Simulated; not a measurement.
# PC5: from a guess to a relaxed structure, part 2 of 3

Where does this trial cell of PC5 go when cell and atoms are let free?

DFT PBE, scalar-relativistic, plane waves, PAW.

**4. Rough relaxation on the coarse mesh**

Contents of input.yaml:

```yaml
crystal:
  lattice:
    - [4.86953296, 0.0, 0.0]
    - [-2.43476648, 4.21713924, 0.0]
    - [0.0, 0.0, 3.76695123]
  atoms:
    - { symbol: P, position: [0.0, 0.0, 0.0] }
    - { symbol: C, position: [0.66666667, 0.33333333, 0.0] }
    - { symbol: C, position: [0.5, 0.0, 0.5] }
    - { symbol: C, position: [0.5, 0.5, 0.5] }
    - { symbol: C, position: [0.0, 0.5, 0.5] }
    - { symbol: C, position: [0.33333333, 0.66666667, 0.0] }
basis:
  ecutwfc: 420
kpoints:
  mp_grid: { grid: [6, 6, 4] }
hamiltonian:
  xc: pbe
scf:
  occupations: { method: gaussian, width: 0.1 }
  lower_state_search: "off"
output:
  forces: true
  stress: true
  eigenvalues: true
relax:
  adjacent_minimum: "off"
  f_tol: 0.04
  max_steps: 70
  cell: { stress_tol: 0.4 }
```

On the command line:

```
$ dft run input.yaml --threads 1 --pin off --max-ram 2560MiB --backend cpu --events-out ev --progress --plain --runs-dir out
```

What it wrote:

```text
Warning: RAYON_NUM_THREADS=1 ignored (pool sized by the plan → 1); use --threads N
Engine: dft, aarch64-unknown-linux-gnu
Pseudopotentials: kind: paw
Pseudopotential: P, paw, valence charge 5, recommended cutoff 420 eV (normal), P.paw
Pseudopotential: C, paw, valence charge 4, recommended cutoff 420 eV (normal), C.paw
Functional definition: PBE
  parameter kappa = 0.804
  parameter beta = 0.06672455060314922
  exchange = pbe_x(kappa = kappa, mu = beta*pi^2/3)
  correlation = pbe_c(beta = beta)
Crystal: 6 atoms, lattice volume = 77.356 Å³
Basis set: ecut = 420 eV, 1507 PW (Γ), exchange–correlation on 72×72×54 points (8 copies of the dense FFT grid, shifted against one another)
Bands: 19, of which v1, the nominal top of the filled ones, is band 13 counted from 1 (12 counted from 0)
Symmetry: 24 space group operations
Space group: P6/mmm (ITA 191), of the structure as read, at distance tolerance 4.3e-5 Å
k-points: 21 of 144
Non-local potential: P, projectors of the file, l = 0: 2, l = 1: 2, l = 2: 2
Non-local potential: C, projectors of the file, l = 0: 2, l = 1: 2, l = 2: 1
PAW form: soft (Blöchl's): semilocal exchange-correlation on the pseudo side does not see the compensation charge
PAW one-centre angular grid: P, 110 points (default); XC on 64 Gauss nodes
PAW one-centre angular grid: C, 110 points (default); XC on 64 Gauss nodes
Initial density: superposition of atomic densities (neutral atoms: chi_scale 0, normalization atom), corrected by the library's trained network
Initial wavefunctions: pseudopotential atomic-orbital guess
Functional: x = pbe(κ = 0.804, μ = 0.2195149727645171), c = pbe(β = 0.06672455060314922)
SCF iter   1: F=—  HF=-1984.074212 eV  |F-HF|=—  |Δ(HF+E_count)|=         —  Δρ=2.91e-3  dr2=1.05e-2  ethr=1.77e-3  ⟨swp⟩=5.7  Hψ=1885  notcnv=0
preconditioner: auto → Kerker (q_TF=auto, 2.260 Å⁻¹)  [metal: Δε(μ)=0.015 eV  Ē_g=7.092 eV  σ=0.100 eV  W_gap=0.09  n_scr=20 (ndim 8)  ℏωp=21.1 eV  f_vac=0.000  D(μ)=5.36/eV (n_scr^D=58)]
SCF iter   2: F=—  HF=-1984.070017 eV  |F-HF|=—  |Δ(HF+E_count)|=   4.19e-3  Δρ=1.53e-3  dr2=2.83e-3  ethr=4.20e-5  ⟨swp⟩=2.1  Hψ=721  notcnv=0  defer=5
SCF iter   3: F=—  HF=-1984.069891 eV  |F-HF|=—  |Δ(HF+E_count)|=   1.26e-4  Δρ=2.22e-4  dr2=6.21e-5  ethr=1.13e-5  ⟨swp⟩=1.9  Hψ=475  notcnv=0  defer=5
SCF iter   4: F=—  HF=-1984.069902 eV  |F-HF|=—  |Δ(HF+E_count)|=   1.06e-5  Δρ=6.29e-5  dr2=2.85e-6  ethr=2.48e-7  ⟨swp⟩=2.3  Hψ=585  notcnv=0  defer=5
SCF iter   5: F=—  HF=-1984.069903 eV  |F-HF|=—  |Δ(HF+E_count)|=   8.94e-7  Δρ=1.46e-5  dr2=2.27e-7  ethr=1.14e-8  ⟨swp⟩=2.5  Hψ=624  notcnv=0  defer=5
SCF iter   6: F=-1984.069903 eV  HF=-1984.069903 eV  |F-HF|=2.08e-9  |Δ(HF+E_count)|=   9.53e-8  Δρ=3.03e-6  dr2=1.09e-8  ethr=4.00e-10  ⟨swp⟩=8.8  Hψ=1993  notcnv=0
SCF 1 converged in 6 iterations: F = -1984.069903 eV  dr2 = 1.09e-8
relax step   1: F+E_penalty+E_count = -1984.06990269 eV  Δ(F+E_penalty+E_count) = +0.000e0 eV  max|allowed force component| = 1.850e-16 eV/Å  Δτ_max = 0.0000 Å  P = -25.892 GPa  Ω = 77.356 Å³  (6 SCF iters, dr2 threshold 1.00e-7 eV, accepted)
Crystal: 6 atoms, lattice volume = 67.924 Å³
Basis set: ecut = 420 eV, 1325 PW (Γ), exchange–correlation on 72×72×54 points (8 copies of the dense FFT grid, shifted against one another)
Initial density: handed on by an earlier stage of this run
Initial wavefunctions: those handed on with the density
iter 1 solved again at ethr=1.90e-4 eV; its pass at ethr=3.10e-3 eV (dr2=4.74e-2 eV) is discarded
SCF iter   1: F=—  HF=-1985.564778 eV  |F-HF|=—  |Δ(HF+E_count)|=         —  Δρ=6.05e-3  dr2=4.76e-2  ethr=1.90e-4  ⟨swp⟩=1.3  Hψ=2975  notcnv=0
preconditioner: auto → none  [metal: Δε(μ)=0.043 eV  Ē_g=7.689 eV  σ=0.100 eV  W_gap=0.24  n_scr=8 (ndim 8)  ℏωp=22.5 eV  f_vac=0.000  D(μ)=4.17/eV (n_scr^D=44)]
SCF iter   2: F=—  HF=-1985.558467 eV  |F-HF|=—  |Δ(HF+E_count)|=   6.31e-3  Δρ=2.23e-3  dr2=6.23e-3  ethr=1.90e-4  ⟨swp⟩=1.1  Hψ=403  notcnv=0
SCF iter   3: F=—  HF=-1985.557752 eV  |F-HF|=—  |Δ(HF+E_count)|=   7.15e-4  Δρ=3.36e-4  dr2=1.02e-4  ethr=2.49e-5  ⟨swp⟩=1.6  Hψ=472  notcnv=0
SCF iter   4: F=—  HF=-1985.557782 eV  |F-HF|=—  |Δ(HF+E_count)|=   3.07e-5  Δρ=8.98e-5  dr2=2.49e-6  ethr=4.08e-7  ⟨swp⟩=2.4  Hψ=576  notcnv=0
iter 5 did not close the SCF: its close was put off for the readings that it lacked (scf_convergence_deferred on its scf_iter line)
SCF iter   5: F=-1985.557787 eV  HF=-1985.557787 eV  |F-HF|=1.87e-8  |Δ(HF+E_count)|=   4.97e-6  Δρ=5.37e-6  dr2=9.77e-9  ethr=9.95e-9  ⟨swp⟩=2.0  Hψ=663  notcnv=0
SCF iter   6: F=-1985.557787 eV  HF=-1985.557787 eV  |F-HF|=9.87e-10  |Δ(HF+E_count)|=   2.09e-8  Δρ=1.29e-6  dr2=1.61e-9  ethr=3.91e-11  ⟨swp⟩=2.7  Hψ=1531  notcnv=0
SCF 2 converged in 6 iterations: F = -1985.557787 eV  dr2 = 1.61e-9
relax step   2: F+E_penalty+E_count = -1985.55778726 eV  Δ(F+E_penalty+E_count) = -1.488e0 eV  max|allowed force component| = 2.220e-16 eV/Å  Δτ_max = 0.0000 Å  P = -22.826 GPa  Ω = 67.924 Å³  energy of the carried Pulay correction = +1.713e-2 eV  (6 SCF iters, dr2 threshold 6.00e-7 eV, accepted)
Crystal: 6 atoms, lattice volume = 60.865 Å³
Basis set: ecut = 420 eV, 1229 PW (Γ), exchange–correlation on 72×72×54 points (8 copies of the dense FFT grid, shifted against one another)
iter 1 solved again at ethr=1.07e-4 eV; its pass at ethr=3.10e-3 eV (dr2=2.68e-2 eV) is discarded
SCF iter   1: F=—  HF=-1986.568806 eV  |F-HF|=—  |Δ(HF+E_count)|=         —  Δρ=5.14e-3  dr2=2.71e-2  ethr=1.07e-4  ⟨swp⟩=1.2  Hψ=2946  notcnv=0
preconditioner: auto → none  [metal: Δε(μ)=0.076 eV  Ē_g=8.257 eV  σ=0.100 eV  W_gap=0.41  n_scr=8 (ndim 8)  ℏωp=23.8 eV  f_vac=0.000  D(μ)=2.16/eV (n_scr^D=20)]
SCF iter   2: F=—  HF=-1986.564916 eV  |F-HF|=—  |Δ(HF+E_count)|=   3.89e-3  Δρ=1.88e-3  dr2=3.32e-3  ethr=1.07e-4  ⟨swp⟩=1.2  Hψ=410  notcnv=0
SCF iter   3: F=—  HF=-1986.564606 eV  |F-HF|=—  |Δ(HF+E_count)|=   3.10e-4  Δρ=2.96e-4  dr2=4.81e-5  ethr=1.33e-5  ⟨swp⟩=1.9  Hψ=499  notcnv=0
SCF iter   4: F=—  HF=-1986.564625 eV  |F-HF|=—  |Δ(HF+E_count)|=   1.90e-5  Δρ=7.00e-5  dr2=1.03e-6  ethr=1.92e-7  ⟨swp⟩=2.4  Hψ=593  notcnv=0
iter 5 did not close the SCF: its close was put off for the readings that it lacked (scf_convergence_deferred on its scf_iter line)
SCF iter   5: F=-1986.564627 eV  HF=-1986.564627 eV  |F-HF|=6.83e-9  |Δ(HF+E_count)|=   1.98e-6  Δρ=3.82e-6  dr2=4.17e-9  ethr=4.10e-9  ⟨swp⟩=2.1  Hψ=638  notcnv=0
SCF iter   6: F=-1986.564627 eV  HF=-1986.564627 eV  |F-HF|=8.55e-11  |Δ(HF+E_count)|=   7.76e-9  Δρ=6.96e-7  dr2=1.96e-10  ethr=1.67e-11  ⟨swp⟩=2.1  Hψ=1467  notcnv=0
SCF 3 converged in 6 iterations: F = -1986.564627 eV  dr2 = 1.96e-10
relax step   3: F+E_penalty+E_count = -1986.56462709 eV  Δ(F+E_penalty+E_count) = -1.007e0 eV  max|allowed force component| = 3.469e-16 eV/Å  Δτ_max = 0.0000 Å  P = -17.670 GPa  Ω = 60.865 Å³  energy of the carried Pulay correction = +3.151e-2 eV  (6 SCF iters, dr2 threshold 6.00e-7 eV, accepted)
[... from here on, the SCF cycles and remarks between the steps are left out ...]
relax step   4: F+E_penalty+E_count = -1987.28175759 eV  Δ(F+E_penalty+E_count) = -7.171e-1 eV  max|allowed force component| = 6.846e-16 eV/Å  Δτ_max = 0.0000 Å  P = -12.825 GPa  Ω = 56.087 Å³  energy of the carried Pulay correction = +4.215e-2 eV  (6 SCF iters, dr2 threshold 6.00e-7 eV, accepted)
relax step   5: F+E_penalty+E_count = -1988.14881947 eV  Δ(F+E_penalty+E_count) = -8.671e-1 eV  max|allowed force component| = 2.220e-16 eV/Å  Δτ_max = 0.0000 Å  P = -10.855 GPa  Ω = 52.843 Å³  energy of the carried Pulay correction = +4.987e-2 eV  (6 SCF iters, dr2 threshold 6.00e-7 eV, accepted)
relax step   6: F+E_penalty+E_count = -1989.24902008 eV  Δ(F+E_penalty+E_count) = -1.100e0 eV  max|allowed force component| = 3.701e-17 eV/Å  Δτ_max = 0.0000 Å  P = -8.070 GPa  Ω = 50.224 Å³  energy of the carried Pulay correction = +5.641e-2 eV  (6 SCF iters, dr2 threshold 6.00e-7 eV, accepted)
relax step   7: F+E_penalty+E_count = -1990.59060105 eV  Δ(F+E_penalty+E_count) = -1.342e0 eV  max|allowed force component| = 7.401e-17 eV/Å  Δτ_max = 0.0000 Å  P = -11.006 GPa  Ω = 47.879 Å³  energy of the carried Pulay correction = +6.250e-2 eV  (6 SCF iters, dr2 threshold 6.00e-7 eV, accepted)
relax step   8: F+E_penalty+E_count = -1991.58181143 eV  Δ(F+E_penalty+E_count) = -9.912e-1 eV  max|allowed force component| = 1.650e-16 eV/Å  Δτ_max = 0.0000 Å  P = -0.872 GPa  Ω = 45.300 Å³  energy of the carried Pulay correction = +6.945e-2 eV  (6 SCF iters, dr2 threshold 6.00e-7 eV, accepted)
relax step   9: F+E_penalty+E_count = -1991.76350057 eV  Δ(F+E_penalty+E_count) = -1.817e-1 eV  max|allowed force component| = 7.401e-17 eV/Å  Δτ_max = 0.0000 Å  P = -2.378 GPa  Ω = 45.576 Å³  energy of the carried Pulay correction = +6.878e-2 eV  (6 SCF iters, dr2 threshold 6.00e-7 eV, accepted)
relax step  10: F+E_penalty+E_count = -1991.60748700 eV  Δ(F+E_penalty+E_count) = +1.560e-1 eV  max|allowed force component| = 2.220e-16 eV/Å  Δτ_max = 0.0000 Å  P = +8.422 GPa  Ω = 43.891 Å³  energy of the carried Pulay correction = +7.347e-2 eV  (6 SCF iters, dr2 threshold 6.00e-7 eV, rejected (line search))
relax step  11: F+E_penalty+E_count = -1991.79781352 eV  Δ(F+E_penalty+E_count) = -3.431e-2 eV  max|allowed force component| = 1.604e-16 eV/Å  Δτ_max = 0.0000 Å  P = -1.597 GPa  Ω = 45.516 Å³  energy of the carried Pulay correction = +6.898e-2 eV  (6 SCF iters, accepted)
relax step  12: F+E_penalty+E_count = -1991.80663336 eV  Δ(F+E_penalty+E_count) = -8.820e-3 eV  max|allowed force component| = 1.480e-16 eV/Å  Δτ_max = 0.0000 Å  P = +0.727 GPa  Ω = 44.954 Å³  energy of the carried Pulay correction = +7.048e-2 eV  (6 SCF iters, dr2 threshold 6.00e-7 eV, accepted)
relax step  13: F+E_penalty+E_count = -1991.80706291 eV  Δ(F+E_penalty+E_count) = -4.295e-4 eV  max|allowed force component| = 3.331e-16 eV/Å  Δτ_max = 0.0000 Å  P = -0.046 GPa  Ω = 45.129 Å³  energy of the carried Pulay correction = +7.001e-2 eV  (6 SCF iters, dr2 threshold 6.00e-7 eV, accepted)
relax step  14: F+E_penalty+E_count = -1991.79366427 eV  Δ(F+E_penalty+E_count) = +1.340e-2 eV  max|allowed force component| = 3.331e-16 eV/Å  Δτ_max = 0.0000 Å  P = -0.370 GPa  Ω = 45.129 Å³  stress off target by 4.78e-1 GPa  SCF on the basis re-selected at this cell (its energy is not comparable with the rows above)  (6 SCF iters)
relax step  15: F+E_penalty+E_count = -1991.79401742 eV  Δ(F+E_penalty+E_count) = -3.531e-4 eV  max|allowed force component| = 2.961e-16 eV/Å  Δτ_max = 0.0000 Å  P = +0.002 GPa  Ω = 45.052 Å³  energy of the carried Pulay correction = +2.634e-4 eV  (6 SCF iters, dr2 threshold 5.72e-7 eV, accepted)
iter 1 solved again at ethr=1.23e-7 eV; its pass at ethr=3.10e-3 eV (dr2=3.08e-5 eV) is discarded
SCF iter   1: F=—  HF=-1991.793912 eV  |F-HF|=—  |Δ(HF+E_count)|=         —  Δρ=4.37e-6  dr2=1.21e-9  ethr=1.23e-7  ⟨swp⟩=3.0  Hψ=3097  notcnv=0
eigensolver tolerance schedule: the retry pair's looser diagonalisation over-reported the residual by 25554.75 of it (diagonalisation noise at an unbounded share of the residual, at the tolerance the schedule requests for it); recorded, not acted on — ethr = c·dr2/N_el stays at c = 1.0e-1
preconditioner: auto → none  [metal: Δε(μ)=0.076 eV  Ē_g=10.833 eV  σ=0.100 eV  W_gap=0.40  n_scr=6 (ndim 8)  ℏωp=27.7 eV  f_vac=0.000  D(μ)=1.65/eV (n_scr^D=6)]
SCF iter   2: F=—  HF=-1991.793942 eV  |F-HF|=—  |Δ(HF+E_count)|=   3.08e-5  Δρ=2.38e-6  dr2=3.69e-10  ethr=4.82e-12  ⟨swp⟩=3.1  Hψ=835  notcnv=0
iter 3 did not close the SCF: its close was put off for the readings that it lacked (scf_convergence_deferred on its scf_iter line)
SCF iter   3: F=-1991.793942 eV  HF=-1991.793942 eV  |F-HF|=4.05e-11  |Δ(HF+E_count)|=  8.08e-10  Δρ=5.44e-7  dr2=2.59e-11  ethr=1.48e-12  ⟨swp⟩=2.4  Hψ=659  notcnv=0
iter 4 did not close the SCF: its close was put off for the readings that it lacked (scf_convergence_deferred on its scf_iter line)
SCF iter   4: F=-1991.793942 eV  HF=-1991.793942 eV  |F-HF|=4.55e-13  |Δ(HF+E_count)|=  4.73e-11  Δρ=8.99e-8  dr2=1.83e-12  ethr=1.00e-12  ⟨swp⟩=1.0  Hψ=399  notcnv=0
iter 5 did not close the SCF: its close was put off for the readings that it lacked (scf_convergence_deferred on its scf_iter line)
SCF iter   5: F=-1991.793942 eV  HF=-1991.793942 eV  |F-HF|=9.09e-13  |Δ(HF+E_count)|=  4.55e-13  Δρ=3.46e-8  dr2=2.34e-13  ethr=1.00e-12  ⟨swp⟩=1.0  Hψ=399  notcnv=0
iter 6 did not close the SCF: its close was put off for the readings that it lacked (scf_convergence_deferred on its scf_iter line)
SCF iter   6: F=-1991.793942 eV  HF=-1991.793942 eV  |F-HF|=4.55e-13  |Δ(HF+E_count)|=  4.55e-13  Δρ=1.22e-8  dr2=2.08e-14  ethr=1.00e-12  ⟨swp⟩=1.0  Hψ=399  notcnv=0
SCF iter   7: F=-1991.793942 eV  HF=-1991.793942 eV  |F-HF|=9.09e-13  |Δ(HF+E_count)|=  4.55e-13  Δρ=3.45e-9  dr2=3.13e-15  ethr=1.00e-12  ⟨swp⟩=1.0  Hψ=882  notcnv=0
SCF 16 converged in 7 iterations: F = -1991.793942 eV  dr2 = 3.13e-15
relax step  16: F+E_penalty+E_count = -1991.79394233 eV  Δ(F+E_penalty+E_count) = +7.509e-5 eV  max|allowed force component| = 3.670e-16 eV/Å  Δτ_max = 0.0000 Å  P = -0.004 GPa  Ω = 45.052 Å³  stress off target by 5.08e-3 GPa  SCF on the basis re-selected at this cell (its energy is not comparable with the rows above)  (7 SCF iters)
basis re-selected at this cell: Δ(F+E_penalty+E_count) = +7.509e-5 eV, ΔP = -0.006 GPa vs the last step (what re-selecting the basis moved, of the pressure what is left beyond the Pulay correction that the steps carried, after the strain that the cell walked since its last selection, with what the two solves' SCF thresholds leave and, on support functions, any second-order correction that the steps lacked; it is no measure of the basis error at this ecutwfc). This SCF's stress stands 5.08e-3 GPa from its target on what of the cell is left free (relax.cell.stress_tol is 4.00e-1 GPa) and its largest allowed force component is 3.67e-16 eV/Å (relax.f_tol is 4.00e-2 eV/Å): within both
SCF converged after 7 iterations
Free energy (F): -1991.793942 eV
Harris-Foulkes:  -1991.793942 eV  (|F-HF|=9.09e-13)
Internal energy: -1991.785677 eV  (E = F + TS)
E sigma→0 (E₀):  -1991.789810 eV
Entropy (-TS):   -0.008265 eV (-1.378 meV/atom)
Fermi energy:    12.374812 eV
--- Per-component energies (eV) ---
  E_band       = 116.461239
  E_kinetic    = 490.276156
  E_local      = -318.734041  (includes V_loc(G=0)·N_el)
  E_nonlocal   = 170.308098
  E_hartree    = 80.356110
  E_xc         = -297.357220
  E_vxc        = -353.269621  (∫ρ·V_xc dr)
  E_paw        = -1059.070117  (= ΣΔE_a)
  E_vpaw       = -32.831598  (= ΣTr[D̂ρ^β])
  E_aug_tail   = 0.000026  (compensation charges beyond the density's cutoff)
  E_ewald      = -1057.564689
  E_smearing   = -0.008265  (= −TS)
  E_closure    = 0.000000  (closes the sum)
  Σ components = -1991.793942   (vs F -1991.793942, Δ=0.00e0)
--- Forces (eV/Å), atoms counted from 1 ---
  atom   1  P     -0.00000000    -0.00000000     0.00000000
  atom   2  C      0.00000000     0.00000000    -0.00000000
  atom   3  C      0.00000000     0.00000000     0.00000000
  atom   4  C      0.00000000    -0.00000000     0.00000000
  atom   5  C     -0.00000000     0.00000000     0.00000000
  atom   6  C     -0.00000000    -0.00000000     0.00000000
  max |Σ_I F_I| component: 3.70e-17 eV/Å
--- Stress (GPa, compression-positive) ---
       -0.005080      -0.000000      -0.000000
       -0.000000      -0.005080      -0.000000
       -0.000000      -0.000000      -0.003146
  P = ⅓ Tr σ = -0.0044 GPa (-0.044 kbar)
--- Band table (eV; the first three rows and the last of 21) ---
  k-point 0: bands = ["-7.6620", "-2.4503", "-0.4752", "-0.4752", "0.4507", "3.0807", "3.0807", "9.7396", "10.6658", "10.6658", "14.2612", "14.7870", "15.7161", "15.7161", "15.7659", "17.2835", "17.2835", "18.9645", "18.9645"]
  k-point 1: bands = ["-6.2748", "-1.1582", "0.8321", "0.8321", "1.9311", "4.2786", "4.5978", "4.5978", "9.3037", "10.6388", "10.6388", "12.0108", "12.0108", "13.2084", "14.9492", "15.3544", "15.3544", "17.4692", "19.4681"]
  k-point 2: bands = ["-2.4003", "-1.9430", "1.7065", "4.1941", "4.2517", "4.2517", "5.1522", "5.1522", "6.1093", "6.5314", "8.5343", "8.5343", "9.5945", "9.5945", "15.7113", "15.7113", "15.7679", "15.8171", "15.8171"]
  k-point 20: bands = ["-0.8430", "-0.8430", "-0.0882", "-0.0882", "2.5429", "2.9831", "6.7140", "7.2768", "8.3298", "8.3298", "9.0303", "9.0303", "12.9959", "13.4277", "13.4277", "13.6320", "13.9123", "14.4677", "14.4677"]
--- Relaxed structure (14 steps of the walk, 13 accepted, 2 SCFs on fresh bases) ---
  F+E_penalty+E_count = -1991.79394233 eV   max|allowed force component| = 3.670e-16 eV/Å   (the final SCF, on the basis selected at the relaxed cell)
  cell:  # Å, volume = 45.0521 Å³
    - [4.692243912019334, 1.0124817660917339e-32, 9.262740794860974e-34]
    - [-2.346121956009667, 4.063602428561619, -2.0898198748102677e-34]
    - [7.165429035962572e-34, 2.2702349420871514e-34, 2.362780949206724]
  atoms:
    - { symbol: P, position: [7.071235565544633e-35, 4.1209235638674855e-35, 4.118046071574423e-84] }
    - { symbol: C, position: [0.6666666666666666, 0.33333333333333326, 0.0] }
    - { symbol: C, position: [0.5, 8.265633122331554e-36, 0.5] }
    - { symbol: C, position: [0.5, 0.5, 0.5] }
    - { symbol: C, position: [-9.032085660752152e-35, 0.5, 0.5] }
    - { symbol: C, position: [0.33333333333333326, 0.6666666666666665, 0.0] }
```

Wall time 36 s (1 thread of Arm Neoverse V1, shared host); peak memory 0.33 GiB.

The steps of the relaxation:

| step | E - E(step 1) (eV/cell) | largest force component (eV/Å) | pressure (GPa) | volume (Å³) |
| --- | --- | --- | --- | --- |
| 1 | 0.0000 | 0.0000 | -25.89 | 77.36 |
| 2 | -1.4879 | 0.0000 | -22.83 | 67.92 |
| 3 | -2.4947 | 0.0000 | -17.67 | 60.86 |
| 4 | -3.2119 | 0.0000 | -12.83 | 56.09 |
| 5 | -4.0789 | 0.0000 | -10.86 | 52.84 |
| 6 | -5.1791 | 0.0000 | -8.07 | 50.22 |
| 7 | -6.5207 | 0.0000 | -11.01 | 47.88 |
| 8 | -7.5119 | 0.0000 | -0.87 | 45.30 |
| 9 | -7.6936 | 0.0000 | -2.38 | 45.58 |
| 10 | -7.5376 | 0.0000 | 8.42 | 43.89 |
| 11 | -7.7279 | 0.0000 | -1.60 | 45.52 |
| 12 | -7.7367 | 0.0000 | 0.73 | 44.95 |
| 13 | -7.7372 | 0.0000 | -0.05 | 45.13 |
| 14 | -7.7238 | 0.0000 | -0.37 | 45.13 |
| 15 | -7.7241 | 0.0000 | 0.00 | 45.05 |
| 16 | -7.7240 | 0.0000 | 0.00 | 45.05 |

Step 1 is the start. Steps 14, 16 each repeat the geometry before them on a plane-wave basis chosen anew, so the energy can jump there without any move. Step 10 was tried and not accepted.

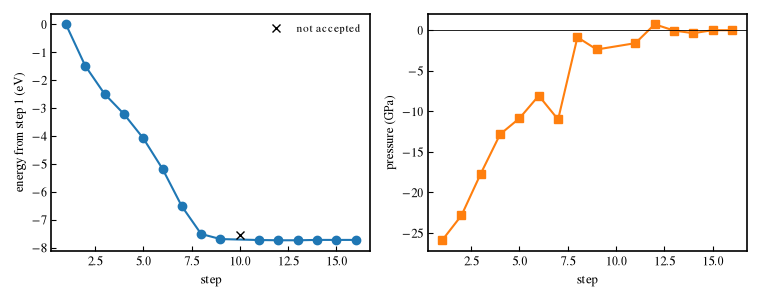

Energy and pressure along the relaxation.

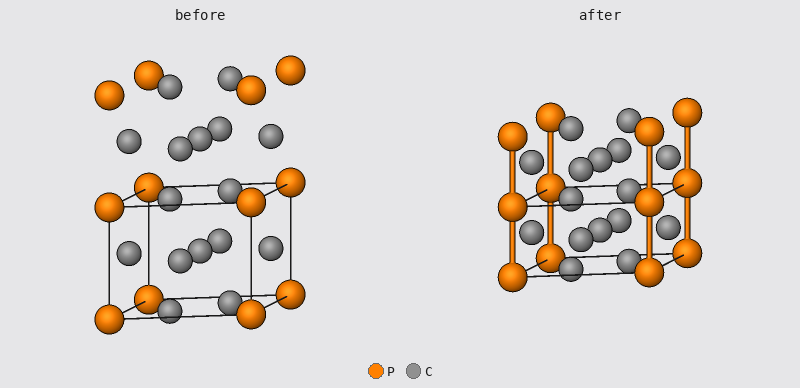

The structure before (left) and after (right) the relaxation, drawn at the same scale.

|  | before | after | change |
| --- | --- | --- | --- |
| a (Å) | 4.870 | 4.692 | -3.6 % |
| b (Å) | 4.870 | 4.692 | -3.6 % |
| c (Å) | 3.767 | 2.363 | -37.3 % |
| volume (Å³/atom) | 12.89 | 7.51 | -41.8 % |
| shortest distance (Å) | 2.350 | 1.797 | -23.5 % |
| space group (0.01 Å) | P6/mmm | P6/mmm | same |

Forces and stress were held to the start's 24 operations: a distortion of lower symmetry was not tested.

**5. Another rough relaxation**

The end of the coarse run is made exact in the group found at a tolerance of 0.06 Å and reduced to its primitive cell.

Contents of input.yaml:

```yaml
crystal:
  lattice:
    - [4.692243912, 0.0, 0.0]
    - [-2.346121956, 4.0636024286, 0.0]
    - [0.0, 0.0, 2.3627809492]
  atoms:
    - { symbol: P, position: [0.0, 0.0, 0.0] }
    - { symbol: C, position: [0.6666666667, 0.3333333333, 0.0] }
    - { symbol: C, position: [0.5, 0.0, 0.5] }
    - { symbol: C, position: [0.5, 0.5, 0.5] }
    - { symbol: C, position: [0.0, 0.5, 0.5] }
    - { symbol: C, position: [0.3333333333, 0.6666666667, 0.0] }
basis:
  ecutwfc: 420
kpoints:
  mp_grid: { grid: [6, 6, 8] }
hamiltonian:
  xc: pbe
scf:
  occupations: { method: gaussian, width: 0.1 }
  lower_state_search: "off"
output:
  forces: true
  stress: true
  eigenvalues: true
relax:
  adjacent_minimum: "off"
  f_tol: 0.04
  max_steps: 70
  cell: { stress_tol: 0.4 }
```

On the command line:

```
$ dft run input.yaml --threads 1 --pin off --max-ram 2560MiB --backend cpu --events-out ev --progress --plain --runs-dir out
```

What it wrote, shortened:

```text
[...]
relax step   6: F+E_penalty+E_count = -1991.95763599 eV  Δ(F+E_penalty+E_count) = -1.208e-3 eV  max|allowed force component| = 7.247e-17 eV/Å  Δτ_max = 0.0000 Å  P = +0.034 GPa  Ω = 45.430 Å³  stress off target by 5.30e-2 GPa  SCF on the basis re-selected at this cell (its energy is not [...]
SCF converged after 7 iterations
Free energy (F): -1991.957636 eV
[...]
E sigma→0 (E₀):  -1991.954219 eV
[...]
    - [4.718384865571256, 0.0, 0.0]
    - [-2.359192432785628, 4.0862411584167315, 0.0]
    - [0.0, 0.0, 2.3562586925101963]
  atoms:
    - { symbol: P, position: [1.5944530883389084e-34, 3.784989008753945e-36, 0.0] }
    - { symbol: C, position: [0.6666666666666667, 0.33333333333333337, 0.0] }
    - { symbol: C, position: [0.5, -2.6330358321766542e-36, 0.5] }
    - { symbol: C, position: [0.5, 0.5, 0.5] }
    - { symbol: C, position: [0.0, 0.5, 0.5] }
    - { symbol: C, position: [0.33333333333333337, 0.6666666666666669, 0.0] }
```

Wall time 14 s (1 thread of Arm Neoverse V1, shared host); peak memory 0.31 GiB.

[end of part 2 of 3]
